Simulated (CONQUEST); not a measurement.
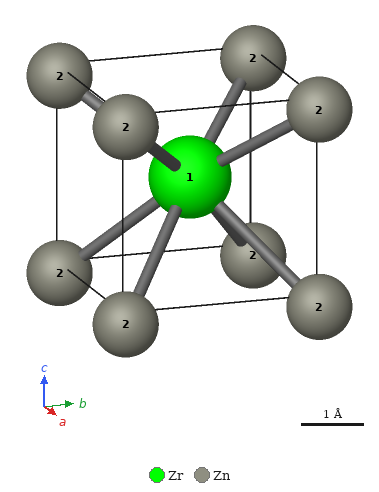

**Figure 1.** The input geometry (ball-and-stick view of the cell of the calculation, seen slightly off an axis; atoms are numbered from 1 in the order of the input).

## Geometry relaxation of ZrZn (part 1 of 2)

The run: geometry relaxation of ZrZn (P1, 2 atoms in the cell). Method and program: Kohn-Sham DFT of a periodic cell, LDA-GTH, PseudoDojo NC LDA, no spin polarisation (CONQUEST 1.3).

The structure derives from a Materials Project entry. It belongs to a series of runs on one base structure; here: atoms moved at random by about 0.15 A.

### The input
```
IO.Title ZrZn
IO.Coordinates coords.dat
IO.FractionalAtomicCoords F
IO.Iprint 2
IO.Iprint_init 1
General.NumberOfSpecies 2
General.PseudopotentialType hamann
General.FunctionalType 2
General.DifferentFunctional T
AtomMove.TypeOfRun cg
Grid.GridCutoff 120
DM.SolutionMethod diagon
Diag.MPMesh T
Diag.GammaCentred T
Diag.MPMeshX 5
Diag.MPMeshY 5
Diag.MPMeshZ 5
Diag.kT 0.00367493
minE.SCTolerance 1e-6
SC.MaxIters 100
IO.AtomChargeOutput T
AtomMove.NumSteps 25
AtomMove.WriteExtXYZ T
AtomMove.OutputFreq 1
AtomMove.WriteXSF F
AtomMove.MaxForceTol 1e-3
AtomMove.OptCell T
AtomMove.OptCellMethod 3
AtomMove.StressTolerance 0.2
AtomMove.CGLineMin safe
%block ChemicalSpeciesLabel
1 91.220 Zr
2 65.390 Zn
%endblock
```

Run on 1 thread of Intel Xeon (Sapphire Rapids), 16 GiB of memory available, shared host.

Run as:
```bash
Conquest
```

### Output
```
Simulation cell dimensions:     6.2801 a0 x     6.2801 a0 x     6.2801 a0

      Atomic coordinates (a0)
         Atom         X         Y         Z  Species
            1    2.9993    3.2972    3.1667        1
            2    0.1146    0.0519    5.9293        2

         Monkhorst-Pack mesh:   5 x   5 x   5 gamma-centred
        This calculation includes non-local pseudopotentials,
         with a maximum core radius of      8.21534024

    Job title: ZrZn
    Job to be run: Combined CG atomic and cell relaxation

    Ground state search:
      Support functions represented with PAO basis
      1:1 PAO to SF mapping
      Non-spin-polarised electrons
      Solving for the K matrix using diagonalisation
      Using Fermi-Dirac smearing

    Integration grid size:     32 x   32 x   32

    Integration grid spacing:  0.196 a0 x 0.196 a0 x 0.196 a0

    Number of species:  2
    --------------------------------------------------------
    |   #  mass (au)  Charge (e)  SF Rad (a0)  NSF  Label  |
    --------------------------------------------------------
    |   1     91.220      12.000        8.439   10  Zr     |
    |   2     65.390      20.000        6.476   10  Zn     |
    --------------------------------------------------------
          SCF tolerance:                 0.00000100
          SCF iterations:               100

    The functional used will be LDA GTH96

           radial cut-off to be used is taken to be max PAO cut-off radius for this species:    8.215340

           greatest ang. mom. for making density from PAOs:  2

           radial cut-off to be used is taken to be max PAO cut-off radius for this species:    6.178737

           greatest ang. mom. for making density from PAOs:  2
    Minimum blocs/proc is      512. Maximum blocs/proc is      512
    set_atom_dens: In set_atomic_density, electrons :      32.000000000000
 matrix_size & matrix_size_padH =           20          20

    Screened ion int: energy:    -216.290602356421 Ha

    full_cg_run: starting relaxation with safemin line minimisation
    full_cg_run: tolerance:   0.0010Ha/a0 maximum steps:   25
      PulayMixSC: Starting Pulay mixing, A_up =  0.500 A_dn =  0.500
      PulayMixSC: Spin non-polarised calculation.
          Harris-Foulkes Energy            :      -259.494685007369810 Ha
          Free Energy (E-TS)               :      -259.496067092086776 Ha
      PulayMixSC: Pulay iteration     1 residual:              0.32189E-02
          Harris-Foulkes Energy            :      -259.438629673033972 Ha
          Free Energy (E-TS)               :      -259.440347821613386 Ha
      PulayMixSC: Pulay iteration     2 residual:              0.81291E-03
          Harris-Foulkes Energy            :      -259.436257729376052 Ha
          Free Energy (E-TS)               :      -259.437957731323934 Ha
      PulayMixSC: Pulay iteration     3 residual:              0.22644E-03
          Harris-Foulkes Energy            :      -259.436175996735415 Ha
          Free Energy (E-TS)               :      -259.437855449477979 Ha
      PulayMixSC: Pulay iteration     4 residual:              0.34163E-04
          Harris-Foulkes Energy            :      -259.436170224161799 Ha
          Free Energy (E-TS)               :      -259.437851915305600 Ha
      PulayMixSC: Pulay iteration     5 residual:              0.50086E-05
          Harris-Foulkes Energy            :      -259.436170408731925 Ha
          Free Energy (E-TS)               :      -259.437851861865283 Ha
      PulayMixSC: Pulay iteration     6 residual:              0.13079E-05
          Harris-Foulkes Energy            :      -259.436170703280823 Ha
          Free Energy (E-TS)               :      -259.437852078347646 Ha
      PulayMixSC: Pulay iteration     7 residual:              0.60415E-07
      PulayMixSC: Reached SCF tolerance of  0.60415E-07 after      7 iterations
      | Number of electrons      =        32.000018
      | GS Energy as E-(1/2)TS   =      -259.437011390814234 Ha
      | Free Energy as E-TS      =      -259.437852078347646 Ha
      |* Harris-Foulkes energy   =      -259.436170703280823 Ha
      |* DFT total energy        =      -259.436170703264679 Ha

      force: Forces on atoms (Ha/a0)
      force:  Atom   X              Y              Z
      force:     1   0.0108765464  -0.0047261818  -0.0148682297
      force:     2  -0.0106913025   0.0044421594   0.0145407089

      force: Maximum force :        0.01486823(Ha/a0) on atom         1 in z direction
      force: Force Residual:        0.01880385 Ha/a0
      force: Total stress:         -3.13669075    -3.62175888    -2.04274095 GPa
      force: Average pressure:      2.93373019 GPa

      get_E_and_F: Change in energy during last step of electronic optimisation: -0.29455E-06

    GeomOpt - Iter:    0 MaxF:   0.01486823 Ha/a0 H:    -259.43617070 Ha MaxS:   3.62175888 GPa

      safemin_full: seeking bracketing triplet of points

      PulayMixSC: Starting Pulay mixing, A_up =  0.500 A_dn =  0.500
      PulayMixSC: Spin non-polarised calculation.
          Harris-Foulkes Energy            :      -259.440112331041178 Ha
          Free Energy (E-TS)               :      -259.441638846096453 Ha
      PulayMixSC: Pulay iteration     1 residual:              0.15094E-03
          Harris-Foulkes Energy            :      -259.439993136856287 Ha
          Free Energy (E-TS)               :      -259.441552863410379 Ha
      PulayMixSC: Pulay iteration     2 residual:              0.55476E-04
          Harris-Foulkes Energy            :      -259.439975747518247 Ha
          Free Energy (E-TS)               :      -259.441545420899445 Ha
      PulayMixSC: Pulay iteration     3 residual:              0.11947E-04
          Harris-Foulkes Energy            :      -259.439977879094329 Ha
          Free Energy (E-TS)               :      -259.441545353004415 Ha
      PulayMixSC: Pulay iteration     4 residual:              0.68612E-06
      PulayMixSC: Reached SCF tolerance of  0.68612E-06 after      4 iterations
      | Number of electrons      =        32.000014
      | GS Energy as E-(1/2)TS   =      -259.440761616049372 Ha
      | Free Energy as E-TS      =      -259.441545353004415 Ha
      |* Harris-Foulkes energy   =      -259.439977879094329 Ha
      |* DFT total energy        =      -259.439977878363777 Ha
      get_E_and_F: Change in energy during last step of electronic optimisation: -0.21316E-05
      PulayMixSC: Starting Pulay mixing, A_up =  0.500 A_dn =  0.500
      PulayMixSC: Spin non-polarised calculation.
          Harris-Foulkes Energy            :      -259.440214857851174 Ha
          Free Energy (E-TS)               :      -259.441728678374659 Ha
      PulayMixSC: Pulay iteration     1 residual:              0.10452E-03
          Harris-Foulkes Energy            :      -259.440151409891712 Ha
          Free Energy (E-TS)               :      -259.441689865978788 Ha
      PulayMixSC: Pulay iteration     2 residual:              0.39946E-04
          Harris-Foulkes Energy            :      -259.440139956425924 Ha
          Free Energy (E-TS)               :      -259.441686348153553 Ha
      PulayMixSC: Pulay iteration     3 residual:              0.87820E-05
          Harris-Foulkes Energy            :      -259.440141511661579 Ha
          Free Energy (E-TS)               :      -259.441686345384880 Ha
      PulayMixSC: Pulay iteration     4 residual:              0.40878E-06
      PulayMixSC: Reached SCF tolerance of  0.40878E-06 after      4 iterations
      | Number of electrons      =        32.000027
      | GS Energy as E-(1/2)TS   =      -259.440913928523230 Ha
      | Free Energy as E-TS      =      -259.441686345384880 Ha
      |* Harris-Foulkes energy   =      -259.440141511661579 Ha
      |* DFT total energy        =      -259.440141511320860 Ha
      get_E_and_F: Change in energy during last step of electronic optimisation: -0.15552E-05
      PulayMixSC: Starting Pulay mixing, A_up =  0.500 A_dn =  0.500
      PulayMixSC: Spin non-polarised calculation.
          Harris-Foulkes Energy            :      -259.430907995376288 Ha
          Free Energy (E-TS)               :      -259.432573639029386 Ha
      PulayMixSC: Pulay iteration     1 residual:              0.16801E-03
          Harris-Foulkes Energy            :      -259.430845980071126 Ha
          Free Energy (E-TS)               :      -259.432525358810608 Ha
      PulayMixSC: Pulay iteration     2 residual:              0.75260E-04
          Harris-Foulkes Energy            :      -259.430832552408731 Ha
          Free Energy (E-TS)               :      -259.432516932638180 Ha
      PulayMixSC: Pulay iteration     3 residual:              0.11083E-04
          Harris-Foulkes Energy            :      -259.430833611337505 Ha
          Free Energy (E-TS)               :      -259.432517046617534 Ha
      PulayMixSC: Pulay iteration     4 residual:              0.10986E-05
          Harris-Foulkes Energy            :      -259.430833554841058 Ha
          Free Energy (E-TS)               :      -259.432516966804656 Ha
      PulayMixSC: Pulay iteration     5 residual:              0.25169E-06
      PulayMixSC: Reached SCF tolerance of  0.25169E-06 after      5 iterations
      | Number of electrons      =        32.000029
      | GS Energy as E-(1/2)TS   =      -259.431675260822828 Ha
      | Free Energy as E-TS      =      -259.432516966804656 Ha
      |* Harris-Foulkes energy   =      -259.430833554841058 Ha
      |* DFT total energy        =      -259.430833554715775 Ha
      get_E_and_F: Change in energy during last step of electronic optimisation:  0.56496E-07

      safemin_full: Interpolating minimum

      PulayMixSC: Starting Pulay mixing, A_up =  0.500 A_dn =  0.500
      PulayMixSC: Spin non-polarised calculation.
          Harris-Foulkes Energy            :      -259.440530052538406 Ha
          Free Energy (E-TS)               :      -259.442080582147184 Ha
      PulayMixSC: Pulay iteration     1 residual:              0.20317E-03
          Harris-Foulkes Energy            :      -259.440478533489284 Ha
          Free Energy (E-TS)               :      -259.442013595112826 Ha
      PulayMixSC: Pulay iteration     2 residual:              0.94821E-04
          Harris-Foulkes Energy            :      -259.440471325922942 Ha
          Free Energy (E-TS)               :      -259.442000441609594 Ha
      PulayMixSC: Pulay iteration     3 residual:              0.10500E-04
          Harris-Foulkes Energy            :      -259.440469029626513 Ha
          Free Energy (E-TS)               :      -259.442000184565700 Ha
      PulayMixSC: Pulay iteration     4 residual:              0.96946E-06
      PulayMixSC: Reached SCF tolerance of  0.96946E-06 after      4 iterations
      | Number of electrons      =        32.000022
      | GS Energy as E-(1/2)TS   =      -259.441234607096078 Ha
      | Free Energy as E-TS      =      -259.442000184565700 Ha
      |* Harris-Foulkes energy   =      -259.440469029626513 Ha
      |* DFT total energy        =      -259.440469027184633 Ha

      force: Forces on atoms (Ha/a0)
      force:  Atom   X              Y              Z
      force:     1  -0.0003532803   0.0002540466  -0.0006696858
      force:     2   0.0002167009  -0.0002955515   0.0004558133

      force: Maximum force :        0.00066969(Ha/a0) on atom         1 in z direction
      force: Force Residual:        0.00069996 Ha/a0
      force: Total stress:          1.17145045     0.96481129     0.90412417 GPa
      force: Average pressure:     -1.01346197 GPa

      get_E_and_F: Change in energy during last step of electronic optimisation:  0.22963E-05

      safemin_full: exit after    4 iterations with enthalpy     -259.4404690296 Ha

      Simulation cell dimensions:     6.3316 a0 x     6.3395 a0 x     6.3136 a0

      Atomic coordinates (a0)
         Atom         X         Y         Z  Species
            1    3.1580    3.2701    3.0007        1
            2    6.3152    0.1072    6.1398        2

    GeomOpt - Iter:    1 MaxF:   0.00066969 Ha/a0 H:    -259.44046903 Ha MaxS:   1.17145045 GPa/
    Force Residual:              0.00069996 Ha/a0
    Maximum force:               0.00066969 Ha/a0
    Force tolerance:             0.00100000 Ha/a0
    Maximum stress:              1.17145045 GPa
    Stress tolerance:            0.20000000 GPa
    Change in stress:            1.91918697 GPa
    Enthalpy change:            -0.00429833 Ha
    Enthalpy tolerance:          0.00001000 Ha

      safemin_full: seeking bracketing triplet of points

      PulayMixSC: Starting Pulay mixing, A_up =  0.500 A_dn =  0.500
      PulayMixSC: Spin non-polarised calculation.
          Harris-Foulkes Energy            :      -259.440503638470716 Ha
          Free Energy (E-TS)               :      -259.442049507194270 Ha
      PulayMixSC: Pulay iteration     1 residual:              0.31626E-04
          Harris-Foulkes Energy            :      -259.440507242752062 Ha
          Free Energy (E-TS)               :      -259.442044551762706 Ha
      PulayMixSC: Pulay iteration     2 residual:              0.94601E-05
          Harris-Foulkes Energy            :      -259.440509488105079 Ha
          Free Energy (E-TS)               :      -259.442044353240817 Ha
      PulayMixSC: Pulay iteration     3 residual:              0.18257E-05
          Harris-Foulkes Energy            :      -259.440509170054440 Ha
          Free Energy (E-TS)               :      -259.442044402335796 Ha
      PulayMixSC: Pulay iteration     4 residual:              0.89990E-07
      PulayMixSC: Reached SCF tolerance of  0.89990E-07 after      4 iterations
      | Number of electrons      =        32.000021
      | GS Energy as E-(1/2)TS   =      -259.441276786195147 Ha
      | Free Energy as E-TS      =      -259.442044402335796 Ha
      |* Harris-Foulkes energy   =      -259.440509170054440 Ha
      |* DFT total energy        =      -259.440509170048017 Ha
      get_E_and_F: Change in energy during last step of electronic optimisation:  0.31805E-06
      PulayMixSC: Starting Pulay mixing, A_up =  0.500 A_dn =  0.500
      PulayMixSC: Spin non-polarised calculation.
          Harris-Foulkes Energy            :      -259.440506436326700 Ha
          Free Energy (E-TS)               :      -259.442057389261379 Ha
      PulayMixSC: Pulay iteration     1 residual:              0.32280E-04
          Harris-Foulkes Energy            :      -259.440510151152807 Ha
          Free Energy (E-TS)               :      -259.442052657715067 Ha
      PulayMixSC: Pulay iteration     2 residual:              0.96508E-05
          Harris-Foulkes Energy            :      -259.440512309687676 Ha
          Free Energy (E-TS)               :      -259.442052393112363 Ha
      PulayMixSC: Pulay iteration     3 residual:              0.18527E-05
          Harris-Foulkes Energy            :      -259.440511540290117 Ha
          Free Energy (E-TS)               :      -259.442051974796641 Ha
      PulayMixSC: Pulay iteration     4 residual:              0.91683E-07
      PulayMixSC: Reached SCF tolerance of  0.91683E-07 after      4 iterations
      | Number of electrons      =        32.000023
      | GS Energy as E-(1/2)TS   =      -259.441281757543379 Ha
      | Free Energy as E-TS      =      -259.442051974796641 Ha
      |* Harris-Foulkes energy   =      -259.440511540290117 Ha
      |* DFT total energy        =      -259.440511540283808 Ha
      get_E_and_F: Change in energy during last step of electronic optimisation:  0.76940E-06
      PulayMixSC: Starting Pulay mixing, A_up =  0.500 A_dn =  0.500
      PulayMixSC: Spin non-polarised calculation.
          Harris-Foulkes Energy            :      -259.440414918892088 Ha
          Free Energy (E-TS)               :      -259.441986755641040 Ha
      PulayMixSC: Pulay iteration     1 residual:              0.66457E-04
          Harris-Foulkes Energy            :      -259.440409673314207 Ha
          Free Energy (E-TS)               :      -259.441965780652595 Ha
      PulayMixSC: Pulay iteration     2 residual:              0.19838E-04
          Harris-Foulkes Energy            :      -259.440412513846809 Ha
          Free Energy (E-TS)               :      -259.441964054795619 Ha
      PulayMixSC: Pulay iteration     3 residual:              0.38026E-05
          Harris-Foulkes Energy            :      -259.440412217389223 Ha
          Free Energy (E-TS)               :      -259.441964483031427 Ha
      PulayMixSC: Pulay iteration     4 residual:              0.19692E-06
      PulayMixSC: Reached SCF tolerance of  0.19692E-06 after      4 iterations
      | Number of electrons      =        32.000019
      | GS Energy as E-(1/2)TS   =      -259.441188350210325 Ha
      | Free Energy as E-TS      =      -259.441964483031427 Ha
      |* Harris-Foulkes energy   =      -259.440412217389223 Ha
      |* DFT total energy        =      -259.440412217357448 Ha
```

The LDA-GTH cell relaxation behind this took 57 s (wall time) on one thread of Intel Xeon Platinum 8488C (Sapphire Rapids). The machine was shared with other jobs, which can slow a run.
